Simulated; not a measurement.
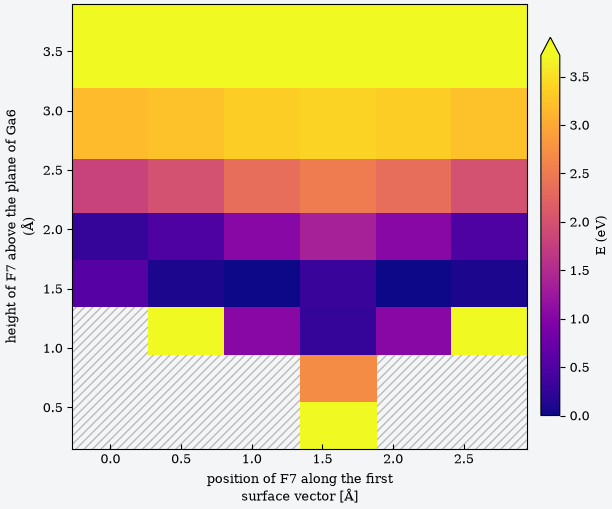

Energy landscape of F on a GaN(100) slab cut from the F-43m phase, its upper half relaxed before the scan (6 atoms of substrate and one adsorbate in a 1 × 1 cell). 
- F is moved along a line over the surface and along the normal, above a rigid substrate.
- First axis: position of F7 along the first surface vector, from above Ga6. Second axis: height of F7 above the plane of Ga6.
- The scan uses a 6 × 8 grid; 25 points were computed and 12 follow by symmetry. At 11 points there is no value (left out of the scan, as a rule where atoms come close).
- Points are written as (first, second).
- Energies are in eV, from the lowest grid point.
- Energies and slopes of some neighbouring points disagree (a jump in structure or state, or too coarse a mesh).
- Computed with DFT PBE, scalar-relativistic, plane waves, PAW. Settings: cutoff 420 eV, k-mesh 8×8×1, gaussian smearing 0.05 eV, spin-polarised.

The picture shows one coloured cell a grid point, one colour for all values above the top of the scale, hatched blanks where no value was computed. 

What does the map say about the system?

Answer. The lowest grid point is at (1.07 Å, 1.55 Å) [nearest 1 Ga at 1.88 Å]. The same energy is found at (2.14 Å, 1.55 Å) [nearest 1 Ga at 1.88 Å]. The highest grid point, (1.61 Å, 0.35 Å) [nearest 1 N at 1.52 Å], lies 8.43 eV above the lowest.

Each point was launched as `dft run input.yaml --threads 2 --pin off --max-ram 6144MiB --backend cpu --events-out ev --progress --plain --runs-dir out`. The whole map (25 points run) took 15 min on 2 threads of AMD EPYC 9R45 96-Core Processor (Zen 5), on a shared host.

PAW datasets: the set soft_1.
